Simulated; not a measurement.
# Bands of Sn along high-symmetry lines, by shell

Sn in the tetragonal space group I4₁/amd, a = 5.839 Å and c = 3.188 Å. Calculated with the r²SCAN functional and spin–orbit coupling (a plane-wave cutoff of 500 eV and 14 × 14 × 14 k-points). The size of the dots shows how much of each state lies on each shell, as shares of the weight projected on atoms.

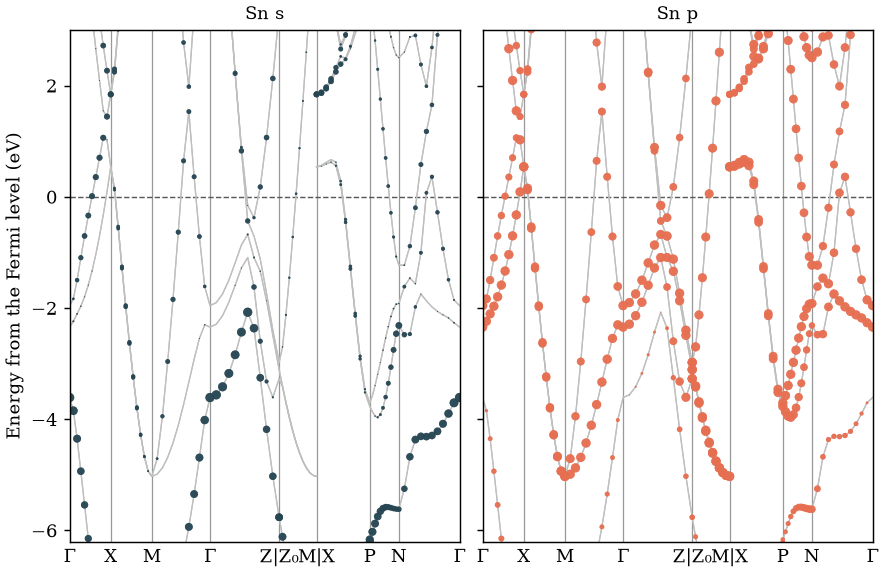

Within 0.3 eV of the Fermi level the states on these lines have 85 % of their weight on Sn p and 15 % on Sn s.

The run (SCF, bands and DOS, r2SCAN, spin-orbit, Sn, 2 atoms, k-mesh 14×14×14, cutoff 500 eV, dense mesh 24×24×24) took 2.9 min on 2 threads of AMD EPYC 9R45 (Zen 5), shared host.
